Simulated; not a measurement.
**C₂H₃FO: geometry**

Aim: geometry, for C₂H₃FO, with the cost of each level.

Method: the levels named in each step.

**The experiment to reproduce.**

From NIST CCCBDB Release 22 (SRD 101), experimental dipoles, for the gas of C2H3FO: dipole moment 2.96 D.

The runs below are set against these values where they give the same quantity.

**1. The system as given**

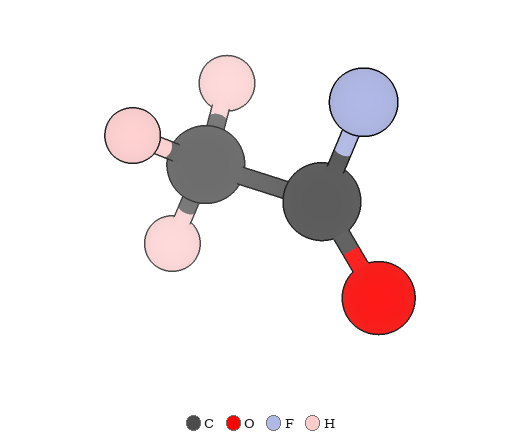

The starting structure, seen from a chosen angle (carbon dark grey, oxygen red, fluorine light blue, hydrogen pink).

Structure file:

```xyz
7

C    -1.4426   -0.2194   -0.0297
C     0.0410   -0.1609   -0.0252
O     0.8456   -1.0111   -0.1558
F     0.4614    1.1264    0.1705
H    -1.8165    0.1666    0.9215
H    -1.7767   -1.2412   -0.1794
H    -1.8249    0.4217   -0.8178
```

**2. A rough first relaxation, PBE-D4/def2-SVP**

This run stands in another session on the same molecule. It ended at:

```xyz
7

C    -1.4416   -0.2195   -0.0273
C     0.0572   -0.1507   -0.0227
O     0.8526   -1.0320   -0.1579
F     0.4736    1.1390    0.1690
H    -1.8364    0.1703    0.9323
H    -1.7751   -1.2598   -0.1824
H    -1.8429    0.4348   -0.8270
```

**3. Relaxation, B2PLYP/def2-TZVPP**

File input.yaml:

```yaml
crystal:
  periodic: [false, false, false]
  atoms:
    - { symbol: C, position_ang: [-1.44159679, -0.21947058, -0.0272891] }
    - { symbol: C, position_ang: [0.05723977, -0.15065747, -0.0226937] }
    - { symbol: O, position_ang: [0.85255872, -1.03196787, -0.15794094] }
    - { symbol: F, position_ang: [0.47355568, 1.13895505, 0.16901756] }
    - { symbol: H, position_ang: [-1.83642989, 0.17032148, 0.93225719] }
    - { symbol: H, position_ang: [-1.77510387, -1.25977094, -0.18240599] }
    - { symbol: H, position_ang: [-1.8428736, 0.43481033, -0.82695502] }
basis:
  gaussian: { orbitals: def2-TZVPP }
hamiltonian:
  xc: { name: B2PLYP }
relax:
  f_tol: 0.002
  max_steps: 150
```

On the command line:

```bash
dft run input.yaml --threads 4 --pin off --max-ram 10240MiB --backend cpu --events-out ev --progress --plain --runs-dir out
```

The log of the run:

```text
Warning: RAYON_NUM_THREADS=4 ignored (pool sized by the plan → 4); use --threads N
The last accepted step is kept in <dir> (removed where the run ends without a failure and the disk answers)
Engine: dft, x86_64-unknown-linux-gnu
Functional definition: B2PLYP
  parameter a = 0.53
  parameter c = 0.27
  exchange = (1 - a)*b88_x + a*exact_x
  correlation = (1 - c)*lyp_c + c*(mp2_os + mp2_ss)
1135 factors; integrals over basis functions are off by at most 3.1e-4 eV
mean field evaluation 1: about -6873.9895 eV, gradient 5.0e1 eV
mean field evaluation 2: about -6873.9892 eV, gradient 5.0e1 eV
mean field evaluation 4: about -6878.1084 eV, gradient 1.0e1 eV
mean field evaluation 8: about -6878.2984 eV, gradient 2.2e-1 eV
mean field evaluation 16: about -6878.2985 eV, gradient 3.1e-6 eV
mean field -6878.29850413 eV, -252.7728077486 hartree, gradient 3.1e-6 eV, S^2 0.000000; 0 other end points of the search recorded, 0 dependent functions left out
4 core orbitals not correlated: weight in the atoms' cores, before any rotation towards them, 1.000 or more for the frozen orbitals, at most 0.000 for the correlated occupied ones
reference -6878.29863187 eV, -252.7728124428 hartree; 12, 12 occupied and 150, 150 virtual orbitals, 1135 factors
second order -26.56728868 eV of doubles, -0.00000000 eV of singles
the calculation of the forces begins
relax step   1: F+E_penalty+E_count = -6885.47167207 eV  Δ(F+E_penalty+E_count) = +0.000e0 eV  max|allowed force component| = 8.238e-1 eV/Å  Δτ_max = 0.0000 Å  (40 SCF iters, accepted)
these checks for a lower state are left out or cut short: starts, cluster_reference, orbital_swaps, neighbouring_geometries, increment
1135 factors; integrals over basis functions are off by at most 3.1e-4 eV
mean field -6878.34951870 eV, -252.7746824995 hartree, gradient 1.1e-6 eV, S^2 0.000000; 0 other end points of the search recorded, 0 dependent functions left out
4 core orbitals not correlated: weight in the atoms' cores, before any rotation towards them, 1.000 or more for the frozen orbitals, at most 0.000 for the correlated occupied ones
reference -6878.34964570 eV, -252.7746871668 hartree; 12, 12 occupied and 150, 150 virtual orbitals, 1135 factors
second order -26.47830830 eV of doubles, -0.00000000 eV of singles
the calculation of the forces begins
relax step   2: F+E_penalty+E_count = -6885.49866194 eV  Δ(F+E_penalty+E_count) = -2.699e-2 eV  max|allowed force component| = 1.690e-1 eV/Å  Δτ_max = 0.0156 Å  (40 SCF iters, accepted)
these checks for a lower state are left out or cut short: starts, cluster_reference, orbital_swaps, neighbouring_geometries, increment
1135 factors; integrals over basis functions are off by at most 3.1e-4 eV
mean field evaluation 32: about -6878.3580 eV, gradient 2.5e-6 eV
mean field -6878.35798046 eV, -252.7749934636 hartree, gradient 1.1e-6 eV, S^2 0.000000; 0 other end points of the search recorded, 0 dependent functions left out
4 core orbitals not correlated: weight in the atoms' cores, before any rotation towards them, 1.000 or more for the frozen orbitals, at most 0.000 for the correlated occupied ones
reference -6878.35810719 eV, -252.7749981205 hartree; 12, 12 occupied and 150, 150 virtual orbitals, 1135 factors
second order -26.45444367 eV of doubles, -0.00000000 eV of singles
the calculation of the forces begins
relax step   3: F+E_penalty+E_count = -6885.50068026 eV  Δ(F+E_penalty+E_count) = -2.018e-3 eV  max|allowed force component| = 2.419e-2 eV/Å  Δτ_max = 0.0059 Å  (41 SCF iters, accepted)
these checks for a lower state are left out or cut short: starts, cluster_reference, orbital_swaps, neighbouring_geometries, increment
1135 factors; integrals over basis functions are off by at most 3.1e-4 eV
mean field -6878.35791487 eV, -252.7749910529 hartree, gradient 2.0e-6 eV, S^2 0.000000; 0 other end points of the search recorded, 0 dependent functions left out
4 core orbitals not correlated: weight in the atoms' cores, before any rotation towards them, 1.000 or more for the frozen orbitals, at most 0.000 for the correlated occupied ones
reference -6878.35804159 eV, -252.7749957097 hartree; 12, 12 occupied and 150, 150 virtual orbitals, 1135 factors
second order -26.45472229 eV of doubles, -0.00000000 eV of singles
the calculation of the forces begins
relax step   4: F+E_penalty+E_count = -6885.50068988 eV  Δ(F+E_penalty+E_count) = -9.627e-6 eV  max|allowed force component| = 1.459e-2 eV/Å  Δτ_max = 0.0009 Å  (33 SCF iters, accepted)
these checks for a lower state are left out or cut short: starts, cluster_reference, orbital_swaps, neighbouring_geometries, increment
1135 factors; integrals over basis functions are off by at most 3.1e-4 eV
mean field -6878.35784693 eV, -252.7749885564 hartree, gradient 2.2e-6 eV, S^2 0.000000; 0 other end points of the search recorded, 0 dependent functions left out
4 core orbitals not correlated: weight in the atoms' cores, before any rotation towards them, 1.000 or more for the frozen orbitals, at most 0.000 for the correlated occupied ones
reference -6878.35797365 eV, -252.7749932132 hartree; 12, 12 occupied and 150, 150 virtual orbitals, 1135 factors
second order -26.45500965 eV of doubles, -0.00000000 eV of singles
the calculation of the forces begins
relax step   5: F+E_penalty+E_count = -6885.50069954 eV  Δ(F+E_penalty+E_count) = -9.656e-6 eV  max|allowed force component| = 6.473e-3 eV/Å  Δτ_max = 0.0007 Å  (33 SCF iters, accepted)
these checks for a lower state are left out or cut short: starts, cluster_reference, orbital_swaps, neighbouring_geometries, increment
1135 factors; integrals over basis functions are off by at most 3.1e-4 eV
mean field -6878.35787449 eV, -252.7749895692 hartree, gradient 4.1e-6 eV, S^2 0.000000; 0 other end points of the search recorded, 0 dependent functions left out
4 core orbitals not correlated: weight in the atoms' cores, before any rotation towards them, 1.000 or more for the frozen orbitals, at most 0.000 for the correlated occupied ones
reference -6878.35800121 eV, -252.7749942258 hartree; 12, 12 occupied and 150, 150 virtual orbitals, 1135 factors
second order -26.45491080 eV of doubles, -0.00000000 eV of singles
the calculation of the forces begins
relax step   6: F+E_penalty+E_count = -6885.50070041 eV  Δ(F+E_penalty+E_count) = -8.719e-7 eV  max|allowed force component| = 4.173e-3 eV/Å  Δτ_max = 0.0001 Å  (25 SCF iters, accepted)
these checks for a lower state are left out or cut short: starts, cluster_reference, orbital_swaps, neighbouring_geometries, increment
1135 factors; integrals over basis functions are off by at most 3.1e-4 eV
mean field -6878.35784106 eV, -252.7749883407 hartree, gradient 2.9e-6 eV, S^2 0.000000; 0 other end points of the search recorded, 0 dependent functions left out
4 core orbitals not correlated: weight in the atoms' cores, before any rotation towards them, 1.000 or more for the frozen orbitals, at most 0.000 for the correlated occupied ones
reference -6878.35796777 eV, -252.7749929972 hartree; 12, 12 occupied and 150, 150 virtual orbitals, 1135 factors
second order -26.45503557 eV of doubles, -0.00000000 eV of singles
the calculation of the forces begins
mean field evaluation 64: about -6878.3579 eV, gradient 1.0e-2 eV
relax step   7: F+E_penalty+E_count = -6885.50070067 eV  Δ(F+E_penalty+E_count) = -2.556e-7 eV  max|allowed force component| = 1.770e-3 eV/Å  Δτ_max = 0.0001 Å  (24 SCF iters, accepted)
1135 factors; integrals over basis functions are off by at most 3.1e-4 eV
mean field -6878.35784106 eV, -252.7749883407 hartree, gradient 2.9e-6 eV, S^2 0.000000; 1 other end points of the search recorded, 0 dependent functions left out
4 core orbitals not correlated: weight in the atoms' cores, before any rotation towards them, 1.000 or more for the frozen orbitals, at most 0.000 for the correlated occupied ones
reference -6878.35796777 eV, -252.7749929972 hartree; 12, 12 occupied and 150, 150 virtual orbitals, 1135 factors
second order -26.45503557 eV of doubles, -0.00000000 eV of singles
the calculation of the forces begins
Total energy: -6885.50082738 eV, -253.0374882460 hartree
Atom 0 at    -1.443594    -0.217728    -0.027086 Å, force     0.000330    -0.000031     0.000037 eV/Å
Atom 1 at     0.047525    -0.153244    -0.023075 Å, force    -0.000010    -0.001770    -0.000240 eV/Å
Atom 2 at     0.839396    -1.022681    -0.156491 Å, force    -0.000363     0.000298     0.000020 eV/Å
Atom 3 at     0.464818     1.130641     0.167942 Å, force     0.000188     0.001344     0.000217 eV/Å
Atom 4 at    -1.823649     0.162535     0.918871 Å, force    -0.000033     0.000174     0.000227 eV/Å
Atom 5 at    -1.766859    -1.240629    -0.179538 Å, force    -0.000042    -0.000233    -0.000038 eV/Å
Atom 6 at    -1.830287     0.423326    -0.816633 Å, force    -0.000070     0.000218    -0.000223 eV/Å
Dipole moment:    -0.609565     0.063784     0.011886 e Å
```

Run time: 56 s. Hardware: 4 threads of Intel Xeon Platinum 8259CL at 2.50GHz (Skylake/Cascade Lake), shared host; peak memory 0.58 GiB.

Step by step:

| step | E - E(step 1) (eV) | largest force component (eV/Å) |
| --- | --- | --- |
| 1 | 0.0000 | 0.8238 |
| 2 | -0.0270 | 0.1690 |
| 3 | -0.0290 | 0.0242 |
| 4 | -0.0290 | 0.0146 |
| 5 | -0.0290 | 0.0065 |
| 6 | -0.0290 | 0.0042 |
| 7 | -0.0290 | 0.0018 |

Step 1 is the start.

Before: Bond lengths: C1–C2 1.500 Å, C2–O3 1.195 Å, C2–F4 1.369 Å, C1–H5 1.108 Å, C1–H6 1.103 Å, C1–H7 1.108 Å. Angles: C1–C2–O3 129.1°, C1–C2–F4 110.3°, O3–C2–F4 120.6°, C2–C1–H5 109.7°, C2–C1–H6 110.2°, C2–C1–H7 109.7°, H5–C1–H6 110.2°, H5–C1–H7 106.7°, H6–C1–H7 110.2°.

After: Bond lengths: C1–C2 1.493 Å, C2–O3 1.184 Å, C2–F4 1.363 Å, C1–H5 1.088 Å, C1–H6 1.084 Å, C1–H7 1.088 Å. Angles: C1–C2–O3 129.5°, C1–C2–F4 110.3°, O3–C2–F4 120.2°, C2–C1–H5 109.4°, C2–C1–H6 109.8°, C2–C1–H7 109.4°, H5–C1–H6 110.4°, H5–C1–H7 107.5°, H6–C1–H7 110.4°.

**4. Geometries side by side**

| level | C1–C2 (Å) | C2–O3 (Å) | C2–F4 (Å) | rotational constants (MHz) | dipole (D) | CPU time |
| --- | --- | --- | --- | --- | --- | --- |
| B2PLYP/def2-TZVPP | 1.4925 | 1.1835 | 1.3634 | 11002, 9714.4, 5328 | 2.94 | 3.4 min |

Constants are for the commonest isotopes at the equilibrium geometry; times are CPU times of the relaxations.

**5. What came out**

| quantity | value |
| --- | --- |
| C1–C2 at B2PLYP/def2-TZVPP | 1.493 Å |
| C2–O3 at B2PLYP/def2-TZVPP | 1.184 Å |
| C2–F4 at B2PLYP/def2-TZVPP | 1.363 Å |

What this shows: Against the measured dipole moment of C2H3FO, 2.96 D (NIST CCCBDB Release 22 (SRD 101), experimental dipoles), the calculated 2.94 D is off by -0.5 %. That is B2PLYP/def2-TZVPP.
